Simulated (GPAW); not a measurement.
# Spinning sidebands of ⁷Li in LiMnF₄

LiMnF₄ (space group Cmmm, No. 65). Each Mn ion has spin 2; the little of its spin density that sits at the other nuclei shifts their NMR lines. That density was computed in GPAW with revPBE (U = 3.9 eV on Mn), relaxed atoms and all moments parallel, and scaled down to the polarisation that a field gives above the ordering temperature, as S(S + 1)/(T − θ), with θ set to zero, which leaves the size of the shifts rough. The spread of the sidebands comes from the dipole fields of the ions. The spectra are drawn for 11.7 T (193.6 MHz) and 320 K, with lines of a set width; real ones are often much broader and then run together.

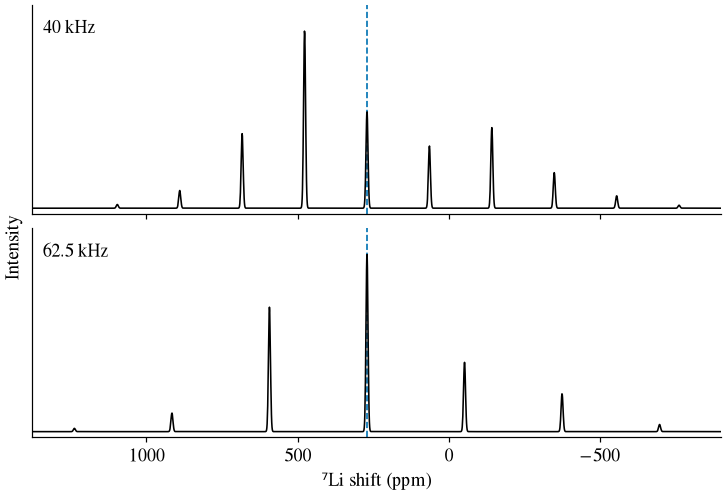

The isotropic line stands at 270 ppm (dashed) in both spectra. All others are sidebands, 207 ppm apart at 40 kHz and 323 ppm at 62.5 kHz, so they move when the rate changes and give themselves away. At 40 kHz a sideband is even stronger than the isotropic line. Orbital shifts and those from an anisotropic g aren't included. Quadrupolar couplings are left out too. Whether LiMnF₄ takes this structure at room conditions isn't tested here.

Run time: 58 s on 4 MPI ranks of Arm Neoverse V1, shared host (GPAW, SCF, revPBE+U, spin-polarised, LiMnF4, 12 atoms, k-mesh 3×4×4, cutoff 500 eV).
